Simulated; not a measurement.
The system is AlRh (Pm-3m), space group Pm-3m.

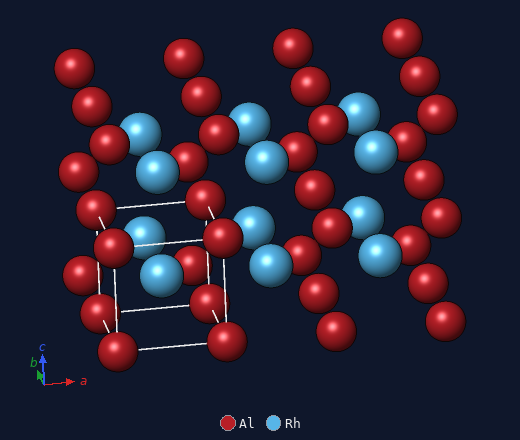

The structure (aluminium red, rhodium blue). 3×2×2 cells are drawn. Some periodic images of atoms are drawn too.

```xyz
2
Lattice="2.9716 0.0000 0.0000 0.0000 2.9716 0.0000 0.0000 0.0000 2.9716" Properties=species:S:1:pos:R:3 pbc="T T T"
Al    0.0000    0.0000    0.0000
Rh    1.4858    1.4858    1.4858
```

Method: DFT PBEsol, scalar-relativistic, plane waves, PAW; PAW set soft_1. Settings: cutoff 420 eV, 8×8×8 k-mesh, Methfessel-Paxton occupations, smearing width 0.2 eV, 12×12×12 scattering mesh, 2×2×2 q-mesh, PAW set soft 1. The resistivity is not converged: the component that moves most changes by 75 % between the two finest meshes at 300 K.

Phonon-limited, linearised Boltzmann equation on a 12x12x12 mesh.

Question: Predict the resistivity against temperature.

Above the Debye range the phonon population grows as T, and so does the scattering: the resistivity is close to linear in T. The resistivity, along x is 5.97 μΩ cm at 300 K, going as T^1.1 above 200 K.

Resistivity, along x against temperature:

| temperature (K) | resistivity, along x (μΩ cm) |
| --- | --- |
| 20 | 0.00133 |
| 50 | 0.127 |
| 77 | 0.529 |
| 100 | 1.02 |
| 150 | 2.25 |
| 200 | 3.52 |
| 300 | 5.97 |
| 400 | 8.33 |
| 600 | 12.9 |
| 800 | 17.2 |

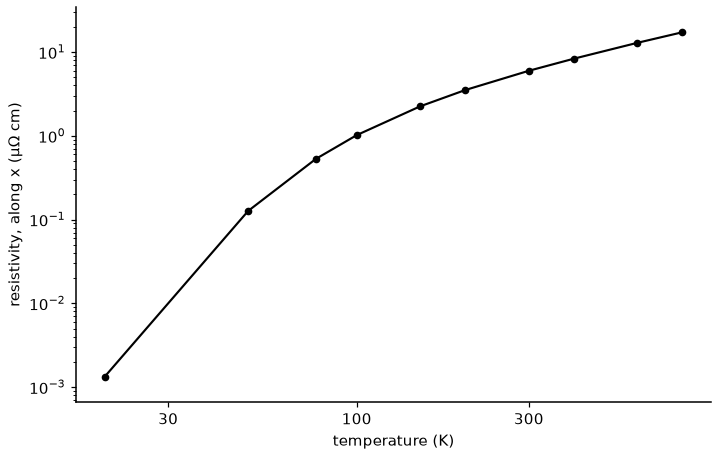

Resistivity, along x, plotted against temperature.

Cost of the run (DFPT phonons and electron-phonon coupling, PBEsol, AlRh, 2 atoms, k-mesh 8×8×8, cutoff 420 eV, q-mesh 2×2×2, dense mesh 12×12×12): 15 s of wall time on 4 threads of Intel Xeon Platinum 8375C at 2.90GHz (Ice Lake), shared host.

[Logs are printed without paths, hosts, clocks, repeated set-up lines and the standing remarks that a program may print on its own settings, such as how far it seeks lower states.]

[Hosts, paths, dates, database ids (printed as entryN), source tags and the programs' standing remarks are cut or masked in the printed files.]
